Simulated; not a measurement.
# How the atoms sit in Sr₄Ti₃O₁₀

Sr₄Ti₃O₁₀ (space group I4/mmm, No. 139), a = 3.889 Å and c = 27.984 Å. This is the relaxed structure, by PBEsol.

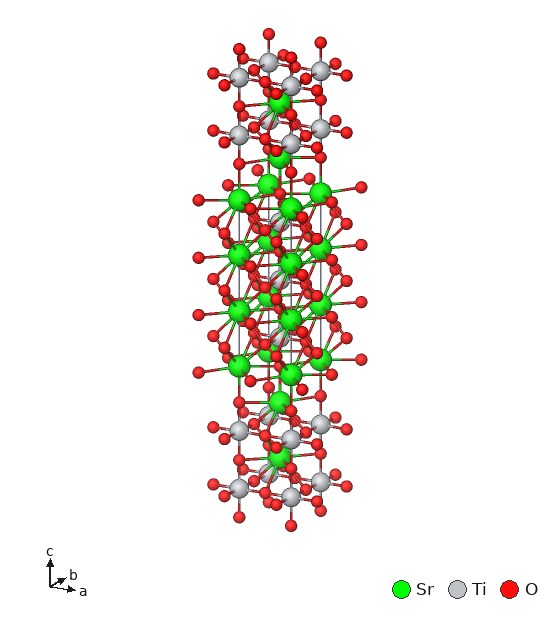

Atoms beyond the cell are drawn where they complete the neighbours of those inside.

Of the 8 Sr atoms in the cell, 4 have twelve O neighbours, 2.73–2.77 Å away, at the corners of a cuboctahedron. The other 4 have nine O neighbours, one at 2.46 Å and eight at 2.63–2.76 Å. Around each Ti lie six O, at the corners of a regular octahedron, 1.94–1.98 Å away. The TiO₆ octahedra share corners with one another. Taken together, the bonds run through the whole crystal in three dimensions.

With 2 formula units in a cell of 423.2 Å³ the density is 5.13 g/cm³. The run says nothing on whether this crystal structure is the stable one.

Measured cost: 68 s on 4 threads of AMD EPYC 7B13 (Zen 3), shared host (cell relaxation, PBEsol, Sr4Ti3O10, 17 atoms, k-mesh 10×10×10, cutoff 420 eV).
